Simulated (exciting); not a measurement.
**MgTi: 7 runs along one coordinate**

System: MgTi (P-6m2, 2 atoms in the cell).
Method: Kohn-Sham DFT of a periodic cell, PBEsol, all-electron LAPW+lo, shipped species files, no spin polarisation (exciting sodium).

The 7 runs differ only in the geometry, by an even scaling of the cell at fixed fractional positions. The structure derives from a Materials Project entry.

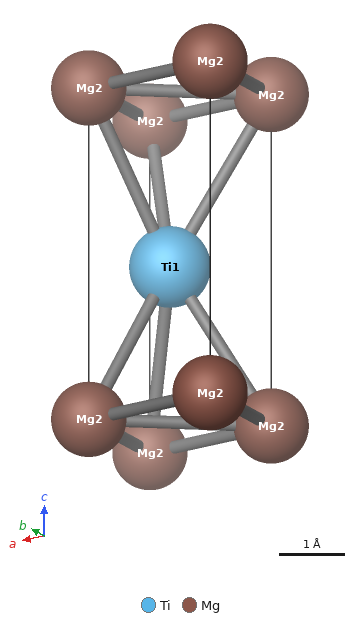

Figure 1. The structure of run 4 (ball-and-stick view of the cell of the calculation, seen at an oblique angle; atoms are numbered from 1 in the order of the input). An atom can appear more than once, as a periodic image.

### Input of run 4
```
<input>
  <title>MgTi</title>
  <structure speciespath="./" tshift="false">
    <crystal scale="1">
      <basevect>5.469515819778 0.000000000000 0.000000000000</basevect>
      <basevect>-2.734757909795 4.736739646295 0.000000000000</basevect>
      <basevect>0.000000000000 0.000000000000 9.937920401043</basevect>
    </crystal>
    <species speciesfile="Ti.xml" rmt="2">
      <atom coord="0.666666666700 0.333333333300 0.500000000000"/>
    </species>
    <species speciesfile="Mg.xml" rmt="2">
      <atom coord="0.000000000000 0.000000000000 0.000000000000"/>
    </species>
  </structure>
  <groundstate do="fromscratch" ngridk="11 11 5" rgkmax="9" gmaxvr="14" lmaxapw="10" lmaxmat="10" lmaxvr="8" xctype="GGA_PBE_SOL" stype="Fermi Dirac" swidth="0.00183747" nempty="14" ValenceRelativity="iora*" epsengy="1e-05" epspot="1e-05" maxscl="60" tforce="true" outputlevel="normal"/>
</input>
```

Command:
```bash
OMP_NUM_THREADS=1 exciting_smp
```

Lattice vectors (Å) and fractional positions of run 4:
```
   2.894343    0.000000    0.000000
  -1.447172    2.506575    0.000000
   0.000000    0.000000    5.258921
Ti  0.666667  0.333333  0.500000
Mg  0.000000  0.000000  0.000000
```

Run 5 has the same physical settings and fractional positions; its lattice vectors (Å) are:
```
   2.913512    0.000000    0.000000
  -1.456756    2.523175    0.000000
   0.000000    0.000000    5.293749
```

### Results, with one run withheld

| run | volume per atom (Å³) | free energy per atom, from the lowest run given (meV) |
| --- | --- | --- |
| 1 | 17.932 | 4.44 |
| 2 | 18.313 | 0.39 |
| 3 | 18.695 | 0.00 |
| 4 | 19.076 | 3.02 |
| 5 | 19.458 | ? |
| 6 | 19.839 | 17.84 |
| 7 | 20.221 | 29.24 |

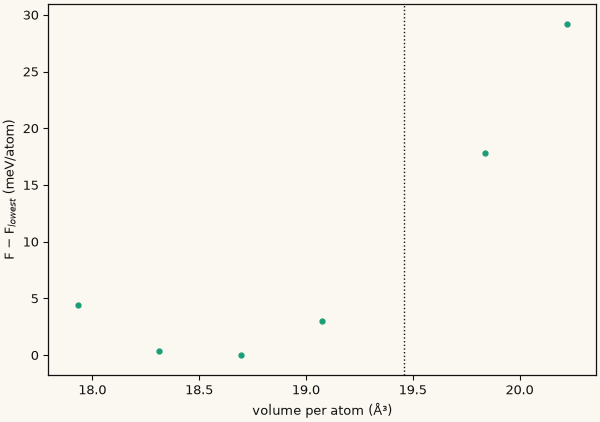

Figure 2. Free energy per atom of the runs given; the dotted line marks run 5.

What should run 5 give?

A cubic polynomial in V^(−2/3) (the Birch–Murnaghan form), fitted to the 6 runs given, misses them by at most 0.02 meV per atom. With x = V^(−2/3) − 0.14052 Å⁻², it reads F = 1.9892 − 2025.5 x + 4.5863e+05 x² − 7.3564e+05 x³ (meV per atom). At run 5 it gives 9.04 meV per atom, and the run itself gives 9.06. The fit has its minimum at 18.543 Å³ per atom, where V d²F/dV² gives 71 GPa. Cell shape and fractional positions are held, so this is the stiffness under even scaling; the relaxed bulk modulus wasn't computed.

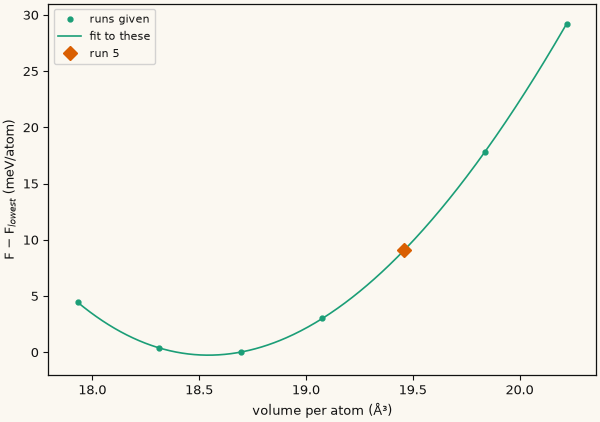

Figure 3. The fit and the withheld run.

### Some lines of the output (run 5)
```
[...]
 Total energy                               :     -1052.75706429
 Fermi energy                               :         0.22294292
 DOS at Fermi energy (states/Ha/cell)       :        68.79409564
 Absolute change in total energy   (target) :  0.375574E-04  ( 0.100000E-04)
 Total energy                               :     -1052.75705575
 Fermi energy                               :         0.22294294
 DOS at Fermi energy (states/Ha/cell)       :        68.79414254
 Absolute change in total energy   (target) :  0.853961E-05  ( 0.100000E-04)
 Total energy                               :     -1052.75705868
 Fermi energy                               :         0.22294296
 DOS at Fermi energy (states/Ha/cell)       :        68.79409485
 Absolute change in total energy   (target) :  0.293035E-05  ( 0.100000E-04)
 Total energy                               :     -1052.75705717
 DOS at Fermi energy (states/Ha/cell)       :        68.79411243
```

Wall-clock times with 2 atoms in the input: PBEsol equation of state (6 runs), 4 to 6.1 min each; PBEsol single point, 5 min. They ran on one thread of Arm Neoverse V1. Each time covers all that its run computed. The hosts were shared with other jobs, which can slow a run.
